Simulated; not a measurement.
# YAlGe: structure and electronic properties, part 2 of 3

Aim: for YAlGe, find the equilibrium cell, compute bands, density of states and charges and compare with the cell as listed.

DFT PBEsol, scalar-relativistic, plane waves, PAW.

## (3) The relaxation

The input, input.yaml:

```yaml
crystal:
  lattice:
    - [2.0252, -5.22, 0.0]
    - [2.0252, 5.22, 0.0]
    - [0.0, 0.0, 5.7646]
  atoms:
    - { symbol: "Y", position: [0.6901, 0.3099, 0.75] }
    - { symbol: "Y", position: [0.3099, 0.6901, 0.25] }
    - { symbol: Al, position: [0.0, 0.0, 0.5] }
    - { symbol: Al, position: [0.0, 0.0, 0.0] }
    - { symbol: Ge, position: [0.3942, 0.6058, 0.75] }
    - { symbol: Ge, position: [0.6058, 0.3942, 0.25] }
basis:
  ecutwfc: 420
kpoints:
  mp_grid: { grid: [10, 10, 6] }
hamiltonian:
  xc: pbesol
scf:
  occupations: { method: gaussian, width: 0.1 }
output:
  forces: true
  stress: true
  eigenvalues: true
relax:
  adjacent_minimum: "off"
  f_tol: 0.005
  max_steps: 80
  cell: { stress_tol: 0.05 }
```

Launch:

```console
dft run input.yaml --threads 1 --pin off --max-ram 2560MiB --backend cpu --events-out ev --progress --plain --runs-dir out
```

Standard output:

```text
Warning: RAYON_NUM_THREADS=1 ignored (pool sized by the plan → 1); use --threads N
Engine: dft, aarch64-unknown-linux-gnu
Pseudopotentials: kind: paw
Pseudopotential: Y, paw, valence charge 11, recommended cutoff 420 eV (normal), Y.paw
Pseudopotential: Al, paw, valence charge 3, recommended cutoff 420 eV (normal), Al.paw
Pseudopotential: Ge, paw, valence charge 14, recommended cutoff 420 eV (normal), Ge.paw
Functional definition: PBEsol
  exchange = pbesol_x
  correlation = pbesol_c
Crystal: 6 atoms, lattice volume = 121.881 Å³
Basis set: ecut = 420 eV, 2401 PW (Γ), exchange–correlation on 80×80×80 points (8 copies of the dense FFT grid, shifted against one another)
Bands: 34, of which v1, the nominal top of the filled ones, is band 28 counted from 1 (27 counted from 0)
Symmetry: 8 space group operations
Space group: Cmcm (ITA 63), of the structure as read, at distance tolerance 5.0e-5 Å
k-points: 124 of 600
Non-local potential: Y, projectors of the file, l = 0: 3, l = 1: 2, l = 2: 2, l = 3: 1
Non-local potential: Al, projectors of the file, l = 0: 2, l = 1: 2, l = 2: 1
Non-local potential: Ge, projectors of the file, l = 0: 2, l = 1: 2, l = 2: 3, l = 3: 1
PAW form: soft (Blöchl's): semilocal exchange-correlation on the pseudo side does not see the compensation charge
PAW frozen core: Y, regenerated for the run's functional, and the local potential with it (the file was generated under x = pbe(κ = 0.804, μ = 0.2195149727645171), c = pbe(β = 0.06672455060314922))
PAW frozen core: Al, regenerated for the run's functional, and the local potential with it (the file was generated under x = pbe(κ = 0.804, μ = 0.2195149727645171), c = pbe(β = 0.06672455060314922))
PAW frozen core: Ge, regenerated for the run's functional, and the local potential with it (the file was generated under x = pbe(κ = 0.804, μ = 0.2195149727645171), c = pbe(β = 0.06672455060314922))
PAW one-centre angular grid: Y, 590 points (default); XC on 64 Gauss nodes
PAW one-centre angular grid: Al, 110 points (default); XC on 64 Gauss nodes
PAW one-centre angular grid: Ge, 590 points (default); XC on 64 Gauss nodes
Initial density: superposition of atomic densities (neutral atoms: chi_scale 0, normalization atom), corrected by the library's trained network
Initial wavefunctions: pseudopotential atomic-orbital guess
Functional: x = pbesol(κ = 0.804, μ = 0.12345679012345678), c = pbesol(β = 0.046)
SCF iter   1: F=—  HF=-17150.580112 eV  |F-HF|=—  |Δ(HF+E_count)|=         —  Δρ=2.64e-3  dr2=8.11e-3  ethr=1.77e-3  ⟨swp⟩=6.1  Hψ=17952  notcnv=0
preconditioner: auto → Kerker (q_TF=auto, 2.397 Å⁻¹)  [metal: Δε(μ)=0.005 eV  Ē_g=17.930 eV  σ=0.100 eV  W_gap=0.03  n_scr=26 (ndim 8)  ℏωp=24.3 eV  f_vac=0.000  D(μ)=1.77/eV (n_scr^D=4)]
SCF iter   2: F=—  HF=-17150.578823 eV  |F-HF|=—  |Δ(HF+E_count)|=   1.29e-3  Δρ=1.57e-3  dr2=3.31e-3  ethr=1.45e-5  ⟨swp⟩=2.4  Hψ=8002  notcnv=0
SCF iter   3: F=—  HF=-17150.578320 eV  |F-HF|=—  |Δ(HF+E_count)|=   5.03e-4  Δρ=3.39e-4  dr2=1.99e-4  ethr=5.91e-6  ⟨swp⟩=2.0  Hψ=5219  notcnv=0
SCF iter   4: F=—  HF=-17150.578229 eV  |F-HF|=—  |Δ(HF+E_count)|=   9.09e-5  Δρ=1.44e-4  dr2=2.26e-5  ethr=3.56e-7  ⟨swp⟩=2.0  Hψ=7265  notcnv=0
SCF iter   5: F=—  HF=-17150.578232 eV  |F-HF|=—  |Δ(HF+E_count)|=   2.76e-6  Δρ=4.12e-5  dr2=1.67e-6  ethr=4.04e-8  ⟨swp⟩=2.0  Hψ=7268  notcnv=0
SCF iter   6: F=—  HF=-17150.578230 eV  |F-HF|=—  |Δ(HF+E_count)|=   1.40e-6  Δρ=1.21e-5  dr2=1.87e-7  ethr=2.98e-9  ⟨swp⟩=2.0  Hψ=7236  notcnv=0
SCF iter   7: F=-17150.578230 eV  HF=-17150.578230 eV  |F-HF|=1.76e-9  |Δ(HF+E_count)|=   6.64e-8  Δρ=1.30e-6  dr2=3.78e-9  ethr=1.79e-10  ⟨swp⟩=7.8  Hψ=15412  notcnv=0
SCF 1 converged in 7 iterations: F = -17150.578230 eV  dr2 = 3.78e-9
relax step   1: F+E_penalty+E_count = -17150.57823039 eV  Δ(F+E_penalty+E_count) = +0.000e0 eV  max|allowed force component| = 2.548e-2 eV/Å  Δτ_max = 0.0000 Å  P = -2.079 GPa  Ω = 121.881 Å³  (7 SCF iters, dr2 threshold 1.00e-7 eV, accepted)
Crystal: 6 atoms, lattice volume = 116.703 Å³
Basis set: ecut = 420 eV, 2281 PW (Γ), exchange–correlation on 80×80×80 points (8 copies of the dense FFT grid, shifted against one another)
Initial density: handed on by an earlier stage of this run
Initial wavefunctions: those handed on with the density
iter 1 solved again at ethr=2.54e-5 eV; its pass at ethr=3.10e-3 eV (dr2=1.42e-2 eV) is discarded
SCF iter   1: F=—  HF=-17150.589993 eV  |F-HF|=—  |Δ(HF+E_count)|=         —  Δρ=2.04e-3  dr2=1.43e-2  ethr=2.54e-5  ⟨swp⟩=1.0  Hψ=23382  notcnv=0
preconditioner: auto → Kerker (q_TF=auto, 2.414 Å⁻¹)  [metal: Δε(μ)=0.031 eV  Ē_g=17.982 eV  σ=0.100 eV  W_gap=0.17  n_scr=22 (ndim 8)  ℏωp=24.8 eV  f_vac=0.000  D(μ)=1.79/eV (n_scr^D=8)]
SCF iter   2: F=—  HF=-17150.587184 eV  |F-HF|=—  |Δ(HF+E_count)|=   2.81e-3  Δρ=1.16e-3  dr2=4.55e-3  ethr=2.54e-5  ⟨swp⟩=1.9  Hψ=4540  notcnv=0
SCF iter   3: F=—  HF=-17150.586032 eV  |F-HF|=—  |Δ(HF+E_count)|=   1.15e-3  Δρ=4.58e-4  dr2=2.52e-4  ethr=8.12e-6  ⟨swp⟩=2.0  Hψ=7442  notcnv=0
SCF iter   4: F=—  HF=-17150.585831 eV  |F-HF|=—  |Δ(HF+E_count)|=   2.01e-4  Δρ=1.30e-4  dr2=2.83e-5  ethr=4.50e-7  ⟨swp⟩=2.0  Hψ=7443  notcnv=0
SCF iter   5: F=—  HF=-17150.585823 eV  |F-HF|=—  |Δ(HF+E_count)|=   8.52e-6  Δρ=3.69e-5  dr2=9.57e-7  ethr=5.05e-8  ⟨swp⟩=2.0  Hψ=7268  notcnv=0
SCF iter   6: F=-17150.585822 eV  HF=-17150.585822 eV  |F-HF|=1.79e-8  |Δ(HF+E_count)|=   6.18e-7  Δρ=4.80e-6  dr2=2.07e-8  ethr=1.07e-9  ⟨swp⟩=6.2  Hψ=16292  notcnv=0
the search or the solves at the SCF's close seem to have found levels that the self-consistency loop had missed (the run counts 1). By its estimate they hold under 1e-12 electrons; where the run keeps them, the occupations were computed again with them
SCF 2 converged in 6 iterations: F = -17150.585822 eV  dr2 = 2.07e-8
relax step   2: F+E_penalty+E_count = -17150.58582206 eV  Δ(F+E_penalty+E_count) = -7.592e-3 eV  max|allowed force component| = 6.698e-2 eV/Å  Δτ_max = 0.0083 Å  P = +1.723 GPa  Ω = 116.703 Å³  energy of the carried Pulay correction = +8.506e-4 eV  (6 SCF iters, dr2 threshold 6.00e-7 eV, accepted)
Crystal: 6 atoms, lattice volume = 118.984 Å³
Basis set: ecut = 420 eV, 2341 PW (Γ), exchange–correlation on 80×80×80 points (8 copies of the dense FFT grid, shifted against one another)
iter 1 solved again at ethr=5.10e-6 eV; its pass at ethr=3.10e-3 eV (dr2=2.85e-3 eV) is discarded
SCF iter   1: F=—  HF=-17150.600030 eV  |F-HF|=—  |Δ(HF+E_count)|=         —  Δρ=1.16e-3  dr2=3.43e-3  ethr=5.10e-6  ⟨swp⟩=2.0  Hψ=22546  notcnv=0
preconditioner: auto → Kerker (q_TF=auto, 2.406 Å⁻¹)  [metal: Δε(μ)=0.013 eV  Ē_g=18.014 eV  σ=0.100 eV  W_gap=0.07  n_scr=26 (ndim 8)  ℏωp=24.5 eV  f_vac=0.000  D(μ)=1.72/eV (n_scr^D=4)]
SCF iter   2: F=—  HF=-17150.599328 eV  |F-HF|=—  |Δ(HF+E_count)|=   7.01e-4  Δρ=6.48e-4  dr2=1.07e-3  ethr=5.10e-6  ⟨swp⟩=2.1  Hψ=5048  notcnv=0
SCF iter   3: F=—  HF=-17150.599044 eV  |F-HF|=—  |Δ(HF+E_count)|=   2.84e-4  Δρ=2.36e-4  dr2=6.68e-5  ethr=1.92e-6  ⟨swp⟩=2.0  Hψ=7440  notcnv=0
SCF iter   4: F=—  HF=-17150.598999 eV  |F-HF|=—  |Δ(HF+E_count)|=   4.52e-5  Δρ=6.91e-5  dr2=7.68e-6  ethr=1.19e-7  ⟨swp⟩=2.0  Hψ=7441  notcnv=0
SCF iter   5: F=-17150.598996 eV  HF=-17150.598997 eV  |F-HF|=6.40e-7  |Δ(HF+E_count)|=   2.07e-6  Δρ=2.15e-5  dr2=3.61e-7  ethr=1.07e-9  ⟨swp⟩=4.2  Hψ=18966  notcnv=0
SCF 3 converged in 5 iterations: F = -17150.598996 eV  dr2 = 3.61e-7
relax step   3: F+E_penalty+E_count = -17150.59899612 eV  Δ(F+E_penalty+E_count) = -1.317e-2 eV  max|allowed force component| = 1.247e-2 eV/Å  Δτ_max = 0.0123 Å  P = -0.067 GPa  Ω = 118.984 Å³  energy of the carried Pulay correction = +4.714e-4 eV  (5 SCF iters, dr2 threshold 6.00e-7 eV, accepted)
Crystal: 6 atoms, lattice volume = 118.904 Å³
Basis set: ecut = 420 eV, 2333 PW (Γ), exchange–correlation on 80×80×80 points (8 copies of the dense FFT grid, shifted against one another)
iter 1 solved again at ethr=4.03e-8 eV; its pass at ethr=3.10e-3 eV (dr2=2.26e-5 eV) is discarded
SCF iter   1: F=—  HF=-17150.599116 eV  |F-HF|=—  |Δ(HF+E_count)|=         —  Δρ=1.40e-4  dr2=2.55e-5  ethr=4.03e-8  ⟨swp⟩=2.4  Hψ=20598  notcnv=0
preconditioner: auto → Kerker (q_TF=auto, 2.407 Å⁻¹)  [metal: Δε(μ)=0.022 eV  Ē_g=17.990 eV  σ=0.100 eV  W_gap=0.12  n_scr=26 (ndim 8)  ℏωp=24.6 eV  f_vac=0.000  D(μ)=1.73/eV (n_scr^D=4)]
SCF iter   2: F=—  HF=-17150.599122 eV  |F-HF|=—  |Δ(HF+E_count)|=   5.88e-6  Δρ=8.22e-5  dr2=9.22e-6  ethr=4.03e-8  ⟨swp⟩=2.1  Hψ=7437  notcnv=0
SCF iter   3: F=—  HF=-17150.599120 eV  |F-HF|=—  |Δ(HF+E_count)|=   2.44e-6  Δρ=1.99e-5  dr2=4.31e-7  ethr=1.65e-8  ⟨swp⟩=2.0  Hψ=7381  notcnv=0
SCF iter   4: F=—  HF=-17150.599119 eV  |F-HF|=—  |Δ(HF+E_count)|=   3.79e-7  Δρ=7.30e-6  dr2=6.41e-8  ethr=7.69e-10  ⟨swp⟩=2.0  Hψ=7438  notcnv=0
SCF iter   5: F=-17150.599119 eV  HF=-17150.599119 eV  |F-HF|=2.04e-10  |Δ(HF+E_count)|=   1.07e-8  Δρ=9.79e-7  dr2=1.05e-9  ethr=9.33e-11  ⟨swp⟩=4.0  Hψ=12940  notcnv=0
SCF 4 converged in 5 iterations: F = -17150.599119 eV  dr2 = 1.05e-9
relax step   4: F+E_penalty+E_count = -17150.59911922 eV  Δ(F+E_penalty+E_count) = -1.231e-4 eV  max|allowed force component| = 5.619e-3 eV/Å  Δτ_max = 0.0019 Å  P = -0.010 GPa  Ω = 118.904 Å³  energy of the carried Pulay correction = +4.846e-4 eV  (5 SCF iters, dr2 threshold 5.22e-8 eV, accepted)
Crystal: 6 atoms, lattice volume = 118.884 Å³
iter 1 solved again at ethr=7.63e-8 eV; its pass at ethr=3.10e-3 eV (dr2=4.27e-5 eV) is discarded
SCF iter   1: F=—  HF=-17150.599146 eV  |F-HF|=—  |Δ(HF+E_count)|=         —  Δρ=1.56e-4  dr2=4.44e-5  ethr=7.63e-8  ⟨swp⟩=2.5  Hψ=19287  notcnv=0
preconditioner: auto → Kerker (q_TF=auto, 2.407 Å⁻¹)  [metal: Δε(μ)=0.023 eV  Ē_g=17.992 eV  σ=0.100 eV  W_gap=0.13  n_scr=26 (ndim 8)  ℏωp=24.6 eV  f_vac=0.000  D(μ)=1.73/eV (n_scr^D=4)]
SCF iter   2: F=—  HF=-17150.599150 eV  |F-HF|=—  |Δ(HF+E_count)|=   4.20e-6  Δρ=8.88e-5  dr2=1.49e-5  ethr=7.63e-8  ⟨swp⟩=1.1  Hψ=4240  notcnv=0
SCF iter   3: F=—  HF=-17150.599145 eV  |F-HF|=—  |Δ(HF+E_count)|=   5.32e-6  Δρ=1.57e-5  dr2=5.48e-7  ethr=2.66e-8  ⟨swp⟩=2.9  Hψ=7401  notcnv=0
SCF iter   4: F=—  HF=-17150.599144 eV  |F-HF|=—  |Δ(HF+E_count)|=   3.00e-7  Δρ=6.55e-6  dr2=8.11e-8  ethr=9.79e-10  ⟨swp⟩=2.0  Hψ=7435  notcnv=0
SCF iter   5: F=—  HF=-17150.599144 eV  |F-HF|=—  |Δ(HF+E_count)|=   3.19e-8  Δρ=3.20e-6  dr2=8.63e-9  ethr=1.45e-10  ⟨swp⟩=2.0  Hψ=7440  notcnv=0
SCF iter   6: F=-17150.599144 eV  HF=-17150.599144 eV  |F-HF|=4.80e-10  |Δ(HF+E_count)|=   1.12e-9  Δρ=6.05e-7  dr2=6.75e-10  ethr=3.52e-12  ⟨swp⟩=4.0  Hψ=14906  notcnv=0
SCF 5 converged in 6 iterations: F = -17150.599144 eV  dr2 = 6.75e-10
relax step   5: F+E_penalty+E_count = -17150.59914436 eV  Δ(F+E_penalty+E_count) = -2.514e-5 eV  max|allowed force component| = 1.486e-3 eV/Å  Δτ_max = 0.0022 Å  P = +0.000 GPa  Ω = 118.884 Å³  energy of the carried Pulay correction = +4.878e-4 eV  (6 SCF iters, dr2 threshold 1.97e-9 eV, accepted)
Initial wavefunctions: pseudopotential atomic-orbital guess (no wavefunctions were taken with the density)
iter 1 solved again at ethr=4.87e-8 eV; its pass at ethr=3.10e-3 eV (dr2=2.73e-5 eV) is discarded
SCF iter   1: F=—  HF=-17150.598694 eV  |F-HF|=—  |Δ(HF+E_count)|=         —  Δρ=1.30e-5  dr2=2.89e-8  ethr=4.87e-8  ⟨swp⟩=3.2  Hψ=28739  notcnv=0
preconditioner: auto → Kerker (q_TF=auto, 2.407 Å⁻¹)  [metal: Δε(μ)=0.024 eV  Ē_g=17.992 eV  σ=0.100 eV  W_gap=0.13  n_scr=26 (ndim 8)  ℏωp=24.6 eV  f_vac=0.000  D(μ)=1.73/eV (n_scr^D=4)]
SCF iter   2: F=—  HF=-17150.598705 eV  |F-HF|=—  |Δ(HF+E_count)|=   1.09e-5  Δρ=9.29e-6  dr2=3.79e-8  ethr=5.15e-11  ⟨swp⟩=2.1  Hψ=7670  notcnv=0
SCF iter   3: F=—  HF=-17150.598705 eV  |F-HF|=—  |Δ(HF+E_count)|=   1.71e-8  Δρ=3.58e-6  dr2=5.71e-9  ethr=5.15e-11  ⟨swp⟩=2.0  Hψ=6820  notcnv=0
SCF iter   4: F=—  HF=-17150.598705 eV  |F-HF|=—  |Δ(HF+E_count)|=  4.77e-10  Δρ=4.09e-7  dr2=1.64e-10  ethr=1.02e-11  ⟨swp⟩=2.0  Hψ=7432  notcnv=0
SCF iter   5: F=-17150.598705 eV  HF=-17150.598705 eV  |F-HF|=7.28e-12  |Δ(HF+E_count)|=  1.38e-10  Δρ=6.60e-8  dr2=3.67e-12  ethr=1.00e-12  ⟨swp⟩=4.5  Hψ=15552  notcnv=0
SCF 6 converged in 5 iterations: F = -17150.598705 eV  dr2 = 3.67e-12
relax step   6: F+E_penalty+E_count = -17150.59870458 eV  Δ(F+E_penalty+E_count) = +4.398e-4 eV  max|allowed force component| = 1.489e-3 eV/Å  Δτ_max = 0.0000 Å  P = -0.004 GPa  Ω = 118.884 Å³  stress off target by 9.29e-3 GPa  SCF on the basis re-selected at this cell (its energy is not comparable with the rows above)  (5 SCF iters)
basis re-selected at this cell: Δ(F+E_penalty+E_count) = +4.398e-4 eV, ΔP = -0.004 GPa vs the last step (what re-selecting the basis moved, of the pressure what is left beyond the Pulay correction that the steps carried, after the strain that the cell walked since its last selection, with what the two solves' SCF thresholds leave and, on support functions, any second-order correction that the steps lacked; it is no measure of the basis error at this ecutwfc). This SCF's stress stands 9.29e-3 GPa from its target on what of the cell is left free (relax.cell.stress_tol is 5.00e-2 GPa) and its largest allowed force component is 1.49e-3 eV/Å (relax.f_tol is 5.00e-3 eV/Å): within both
SCF converged after 5 iterations
Free energy (F): -17150.598705 eV
Harris-Foulkes:  -17150.598705 eV  (|F-HF|=7.28e-12)
Internal energy: -17150.590048 eV  (E = F + TS)
E sigma→0 (E₀):  -17150.594376 eV
Entropy (-TS):   -0.008656 eV (-1.443 meV/atom)
Fermi energy:    10.917667 eV
--- Per-component energies (eV) ---
  E_band       = -387.722909
  E_kinetic    = 886.167006
  E_local      = -6095.188024  (includes V_loc(G=0)·N_el)
  E_nonlocal   = 963.213718
  E_hartree    = 2595.893831
  E_xc         = -577.094785
  E_vxc        = -590.708707  (∫ρ·V_xc dr)
  E_paw        = -10414.438936  (= ΣΔE_a)
  E_vpaw       = -742.995246  (= ΣTr[D̂ρ^β])
  E_aug_tail   = 0.000572  (compensation charges beyond the density's cutoff)
  E_ewald      = -4511.315126
  E_core_change = 2.171696  (= ΣΔE_core)
  E_smearing   = -0.008656  (= −TS)
  E_closure    = 0.000000  (closes the sum)
  Σ components = -17150.598705   (vs F -17150.598705, Δ=0.00e0)
--- Forces (eV/Å), atoms counted from 1 ---
  atom   1  Y      0.00000000     0.00148862     0.00000000
  atom   2  Y      0.00000000    -0.00148862     0.00000000
  atom   3  Al     0.00000000     0.00000000     0.00000000
  atom   4  Al     0.00000000     0.00000000     0.00000000
  atom   5  Ge     0.00000000    -0.00018625     0.00000000
  atom   6  Ge     0.00000000     0.00018625     0.00000000
  max |Σ_I F_I| component: 2.17e-19 eV/Å
--- Stress (GPa, compression-positive) ---
       -0.009289       0.000000       0.000000
        0.000000      -0.005823       0.000000
        0.000000       0.000000       0.004571
  P = ⅓ Tr σ = -0.0035 GPa (-0.035 kbar)
--- Band table (eV; the first three rows and the last of 124) ---
  k-point 0: bands = ["-31.2822", "-31.2504", "-13.1711", "-13.1581", "-13.1576", "-13.1559", "-13.1508", "-13.1473", "-13.1227", "-13.1192", "-13.1115", "-13.1040", "-11.5051", "-11.4162", "-11.4127", "-11.3085", "-11.2310", "-11.2064", "-0.0792", "2.1334", "5.8627", "7.3318", "8.2041", "8.5435", "9.0505", "9.1913", "9.2296", "10.1525", "11.7092", "12.0936", "13.2067", "13.2086", "13.7860", "13.9462"]
  k-point 1: bands = ["-31.2801", "-31.2526", "-13.1714", "-13.1600", "-13.1582", "-13.1566", "-13.1500", "-13.1472", "-13.1218", "-13.1184", "-13.1132", "-13.1036", "-11.5001", "-11.4250", "-11.4001", "-11.3015", "-11.2412", "-11.2131", "0.0425", "1.9427", "5.9690", "7.4535", "8.2656", "8.4431", "8.7506", "9.0864", "9.8592", "9.8920", "11.6595", "12.2617", "12.8484", "13.2886", "13.5110", "13.6784"]
  k-point 2: bands = ["-31.2742", "-31.2583", "-13.1713", "-13.1645", "-13.1590", "-13.1579", "-13.1485", "-13.1471", "-13.1205", "-13.1161", "-13.1147", "-13.1049", "-11.4875", "-11.4461", "-11.3643", "-11.2826", "-11.2712", "-11.2315", "0.3875", "1.4671", "6.3137", "7.5201", "7.9699", "8.4613", "8.7856", "9.3065", "9.4548", "10.2436", "11.8035", "11.9844", "12.6453", "12.7395", "13.1898", "14.2322"]
  k-point 123: bands = ["-31.2661", "-31.2661", "-13.1679", "-13.1679", "-13.1529", "-13.1529", "-13.1497", "-13.1497", "-13.1233", "-13.1233", "-13.1092", "-13.1092", "-11.5016", "-11.5016", "-11.2958", "-11.2958", "-11.2636", "-11.2636", "1.3710", "1.3710", "5.2859", "5.2859", "9.1222", "9.1222", "9.4146", "9.4146", "10.5174", "10.5174", "12.1862", "12.1862", "12.2466", "12.2466", "13.0098", "13.0098"]
--- Relaxed structure (5 steps of the walk, 5 accepted, 1 SCFs on fresh bases) ---
  F+E_penalty+E_count = -17150.59870458 eV   max|allowed force component| = 1.489e-3 eV/Å   (the final SCF, on the basis selected at the relaxed cell)
  cell:  # Å, volume = 118.8841 Å³
    - [2.011758704008248, -5.160386836335271, 0.0]
    - [2.011758704008248, 5.160386836335271, 0.0]
    - [0.0, 0.0, 5.725795055999864]
  atoms:
    - { symbol: Y, position: [0.6908609158100039, 0.3091390841899962, 0.7499999999999999] }
    - { symbol: Y, position: [0.3091390841899962, 0.6908609158100039, 0.24999999999999997] }
    - { symbol: Al, position: [2.7693542081366623e-20, -2.7693542081366635e-20, 0.49999999999999994] }
    - { symbol: Al, position: [2.7693542081366653e-20, -2.769354208136664e-20, -5.5682670794944885e-36] }
    - { symbol: Ge, position: [0.3949661420876993, 0.6050338579123007, 0.7499999999999999] }
    - { symbol: Ge, position: [0.6050338579123007, 0.3949661420876993, 0.24999999999999997] }
```

It took 3.1 min on 1 thread of Arm Neoverse V1, shared host; peak memory 0.69 GiB.

Relaxation path:

| step | E - E(step 1) (eV/cell) | largest force component (eV/Å) | pressure (GPa) | volume (Å³) |
| --- | --- | --- | --- | --- |
| 1 | 0.0000 | 0.0255 | -2.08 | 121.88 |
| 2 | -0.0076 | 0.0670 | 1.72 | 116.70 |
| 3 | -0.0208 | 0.0125 | -0.07 | 118.98 |
| 4 | -0.0209 | 0.0056 | -0.01 | 118.90 |
| 5 | -0.0209 | 0.0015 | 0.00 | 118.88 |
| 6 | -0.0205 | 0.0015 | 0.00 | 118.88 |

Step 1 is the start. Step 6 repeats the geometry before it on a plane-wave basis chosen anew for that cell, so its energy need not be comparable with the rows above.

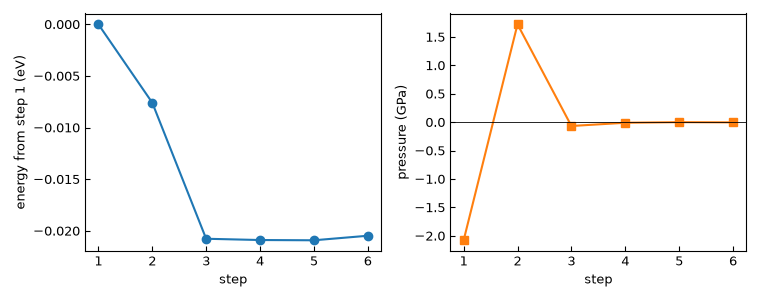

Energy and pressure along the relaxation.

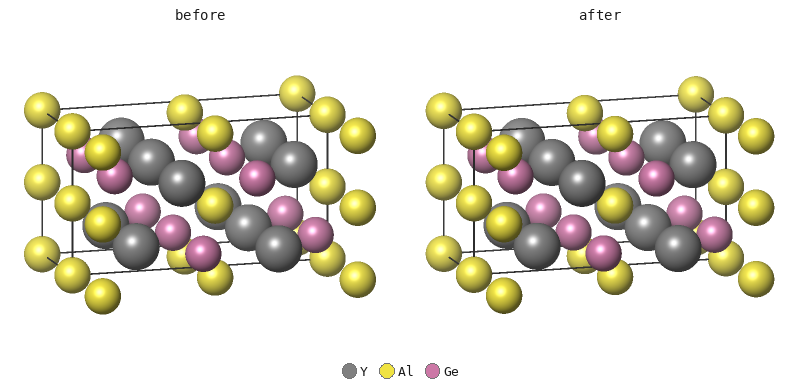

Before and after, at one scale. The change is too small to see at this scale.

Lengths and angles in the start's conventional setting:

|  | before | after | change |
| --- | --- | --- | --- |
| a (Å) | 4.050 | 4.024 | -0.7 % |
| b (Å) | 10.440 | 10.321 | -1.1 % |
| c (Å) | 5.765 | 5.726 | -0.7 % |
| volume (Å³/atom) | 20.31 | 19.81 | -2.5 % |
| shortest distance (Å) | 2.720 | 2.697 | -0.9 % |
| space group (0.01 Å) | Cmcm | Cmcm | same |

Forces and stress were held to the start's 8 operations: a distortion of lower symmetry was not tested.

(Part 2 of 3 ends here.)
